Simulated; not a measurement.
# Dielectric response of CaF2 (111) films, part 5 of 5

Aim: the electronic and static ε of fluorite CaF2 (111) from films of several thicknesses in a field.

Plane-wave DFT, PBE, built-in PAW (the session's first sound run).

So far. Step 27 (The bulk with HSE06): The gap is 9.38 eV. Step 28 (Band edges against the vacuum, levels HSE06): The program warns that the averaged potential varies by 0.21 eV in the slab's middle, which these edges carry as an error.

## Step 29: Varying the input: basis.xc_grid = 4

This step: plane-wave DFT, PBE, built-in PAW.

System of this step: CaF2 (111), 2 units. The cell holds 6 atoms: 4 F and 2 Ca. Cell: a = 3.861 Å, b = 3.861 Å, c = 22.728 Å, α = 90.0°, β = 90.0°, γ = 120.0°. It derives from CaF2 (fluorite CaF2). Vacuum lies along c.

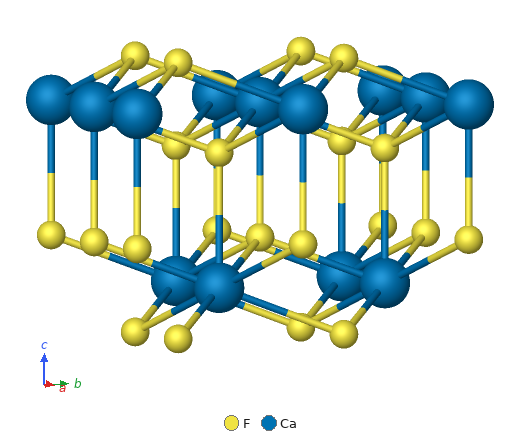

The cell of this step (fluorine yellow, calcium blue). 2×2×1 cells are drawn. Some periodic images of atoms are drawn too.

A run with a changed input: it repeats the earlier run at 0.1 V/Å, 2 units with basis.xc_grid to 4.

Contents of input.yaml:

```yaml
crystal:
  lattice:
    - [3.8608030283, -2.9e-09, 0.0]
    - [-1.9304015116, 3.3435535029, 0.0]
    - [0.0, 0.0, 22.7284987047]
  atoms:
    - { symbol: F, position: [0.6666666667, 0.3333333333, 0.3935778044] }
    - { symbol: Ca, position: [0.3333333333, 0.6666666667, 0.4299850727] }
    - { symbol: F, position: [0.0, 0.0, 0.4659356524] }
    - { symbol: F, position: [0.3333333333, 0.6666666667, 0.5340643444] }
    - { symbol: Ca, position: [0.0, 0.0, 0.5700149295] }
    - { symbol: F, position: [0.6666666667, 0.3333333333, 0.6064221966] }
kpoints:
  mp_grid: { grid: [12, 12, 1] }
hamiltonian:
  xc: pbe
scf:
  occupations: { method: fixed }
  convergence: { dr2_threshold: 1.0e-10 }
efield:
  axis: 3
  dipole_correction: true
  ramp_position: 0.9422
  ramp_width: 0.1155
  amplitude: 0.1
output:
  write_potential: true
  write_density: true
  volumetric_format: npy
basis:
  xc_grid: 4
```

Command:

```
$ dft run input.yaml --threads 4 --pin off --max-ram 12288MiB --backend cpu --events-out ev --progress --plain --runs-dir out
```

Numbers of over 12 decimals in the logs are rounded to 6 here.

Output:

```text
[...]
Crystal: 6 atoms, lattice volume = 293.398 Å³
Basis set: ecut = 420 eV, 5787 PW (Γ), exchange–correlation on 108×108×640 points (64 copies of the dense FFT grid, shifted against one another)
Bands: 30, of which v1, the nominal top of the filled ones, is band 24 counted from 1 (23 counted from 0)
Symmetry: 6 space group operations
k-points: 19 of 144 (time reversal used)
[...]
SCF iter   1: F=—  HF=-6882.315363 eV  |F-HF|=—  |Δ(HF+E_count)|=         —  Δρ=6.03e-2  dr2=1.09e1  ethr=3.10e-3  p=0.049 e·Å  D=3.01e-2 V/Å  ΔV_dip=-0.68 eV  dr2_dipole=6.38e-4  V_vac-E_F(+/−)=14.22/12.96 eV  ⟨swp⟩=6.8  Hψ=2422  notcnv=0  defer=69
[...]
SCF iter  12: F=-6879.060997 eV  HF=-6879.060997 eV  |F-HF|=1.09e-11  |Δ(HF+E_count)|=  1.13e-10  Δρ=1.29e-7  dr2=1.31e-11  ethr=1.00e-12  p=0.027 e·Å  D=1.65e-2 V/Å  ΔV_dip=-0.38 eV  dr2_dipole=2.74e-15  V_vac-E_F(+/−)=8.81/7.25 eV  ⟨swp⟩=23.0  Hψ=3443  notcnv=0
SCF 1 converged in 12 iterations: F = -6879.060997 eV  dr2 = 1.31e-11
[...]
SCF converged after 12 iterations
[...]
Free energy (F): -6879.060997 eV
[...]
Internal energy: -6879.060997 eV  (E = F + TS)
E sigma→0 (E₀):  -6879.060997 eV
Fermi energy:    -4.864473 eV
Dipole field:    D = 0.016517 V/Å  (p = 0.026781 e·Å, saw-weighted, corrected)
Work function:   not extracted (applied field tilts the vacuum); planar V_es + V_field profile in the machine report
[...]
--- Band table (eV; the first three rows and the last of 19) ---
  k-point 0: bands = [... 20 lower, -5.3170, -5.1426, -5.0764, -5.0764, 1.6309, 2.1746, 2.9568, 3.7352, ... 2 higher]
  k-point 1: bands = [... 20 lower, -5.3220, -5.1221, -5.0832, -5.0761, 1.7450, 2.2711, 3.0525, 3.7579, ... 2 higher]
  k-point 2: bands = [... 20 lower, -5.2864, -5.1075, -5.1064, -5.0279, 2.0580, 2.5471, 3.3348, 3.6779, ... 2 higher]
  k-point 18: bands = [... 20 lower, -5.1819, -5.1466, -5.1115, -4.8982, 3.5069, 3.7413, 3.8472, 4.0733, ... 2 higher]
```

Elapsed: 6.9 s, on 4 threads of Arm Neoverse V1, shared host; peak memory 0.82 GiB; 27 s of CPU time.

Numbers from this step:

* gap on the k-mesh: 6.495 eV
* dipole along the normal: 0.02678 e·Å

| quantity | this run | earlier run | difference |
| --- | --- | --- | --- |
| dipole along the normal (e·Å) | 0.02678 | 0.02678 | 2.5e-6 |
| gap on the k-mesh (eV) | 6.495 | 6.496 | -0.0010 |

Nothing in the table moves by 0.01 in its unit (for the dipole 0.5 % and 5e-5 e·Å).

## Step 30: A changed input

This step: plane-wave DFT, PBE, built-in PAW, but for the change named below.

Another changed input: it repeats the earlier run at 0.1 V/Å, 2 units with magnetization to spin_polarized: true.

input.yaml, the sections that differ from step 29:

```yaml
crystal:
  lattice:
    - [3.8608030283, -2.9e-09, 0.0]
    - [-1.9304015116, 3.3435535029, 0.0]
    - [0.0, 0.0, 22.7284987047]
  atoms:
    - { symbol: F, position: [0.6666666667, 0.3333333333, 0.3935778044], spin: 1.0 }
    - { symbol: Ca, position: [0.3333333333, 0.6666666667, 0.4299850727], spin: 1.0 }
    - { symbol: F, position: [0.0, 0.0, 0.4659356524], spin: 1.0 }
    - { symbol: F, position: [0.3333333333, 0.6666666667, 0.5340643444], spin: 3.0 }
    - { symbol: Ca, position: [0.0, 0.0, 0.5700149295], spin: 1.0 }
    - { symbol: F, position: [0.6666666667, 0.3333333333, 0.6064221966], spin: 2.0 }
magnetization:
  spin_polarized: true
# kpoints, hamiltonian, scf, efield, output: as in step 29
# basis: removed
```

Output:

```text
Error: inconsistent input (scf.occupations.method, magnetization): a σ = 0 step fill (method: fixed, or a smearing width below the step floor) with no hard lock on the total moment puts the same N_el/2 bands in each spin channel, which gives a total moment of zero, but the starting moments sum to +9.0000 μB; make the starting moments (crystal.atoms[].spin / magnetization.per_species / magnetization.initial_magnetization) sum to zero, or set magnetization.spin_locking.lock_magnetization: hard with an even integer magnetization.initial_magnetization, or use a smearing method with a finite width, such as fermi_dirac
```

It took 0.05 s on 4 threads; peak memory 0.078 GiB.

The input was rejected at the start.

The program's message: “Error: inconsistent input (scf.occupations.method, magnetization): a σ = 0 step fill (method: fixed, or a smearing width below the step floor) with no hard lock on the total moment puts the same N_el/ …”

## Step 31: What came out

```yaml
electronic_eps_from_the_thickness_series: 2.26
static_eps_from_the_thickness_series: 9.15
local_electronic_eps_middle_of_5_units: 2.26
ionisation_energy_levels_by_pbe: 8.11 eV
electron_affinity_levels_by_pbe: 0.800 eV
ionisation_energy_levels_by_hse06: 9.72 eV
electron_affinity_levels_by_hse06: 0.343 eV
```

In words: The films give an electronic ε of 2.26 and a static ε of 9.15. The slope of the series and the field inside the thickest film give 2.26 and 2.26, in agreement. Ions raise ε from 2.26 to 9.15. HSE06 levels deepen the valence edge by 1.61 eV on the same PBE surface dipole. The alignment warns that the averaged potential still varies by 0.21 eV in the slab's middle, which the band edges carry as an error. The in-plane lattice constants are held at typed bulk values. Semilocal functionals tend to overestimate the electronic ε a little.

Comparison with the measured values:

| quantity | measured | PBE, slope of the films |
| --- | --- | --- |
| static dielectric constant (real relative permittivity at 29.25 GHz, 15 K) | 6.483 | 9.15 (+41.1 %) |

Measured values from arxiv:1209.0110 (2012).

**Verdict.** The static dielectric constant is off by +41.1 %: a clear miss. The grades are ours: good and fair within 10 and 25 % for the static dielectric constant. For static dielectric constant the calculation has a static lattice, without zero-point motion or thermal motion (measured at up to 15 K).

[Logs are printed without paths, hosts, clocks, repeated set-up lines and the standing remarks that a program may print on its own settings, such as how far it seeks lower states.]

[Hosts, paths, dates, database ids (printed as entryN), source tags and the programs' standing remarks are cut or masked in the printed files.]

[Maps of the electrostatic potential energy from the program leave out the sawtooth potential of an applied field or a dipole correction, so their vacuum need not be flat; planar profiles and work functions include it.]
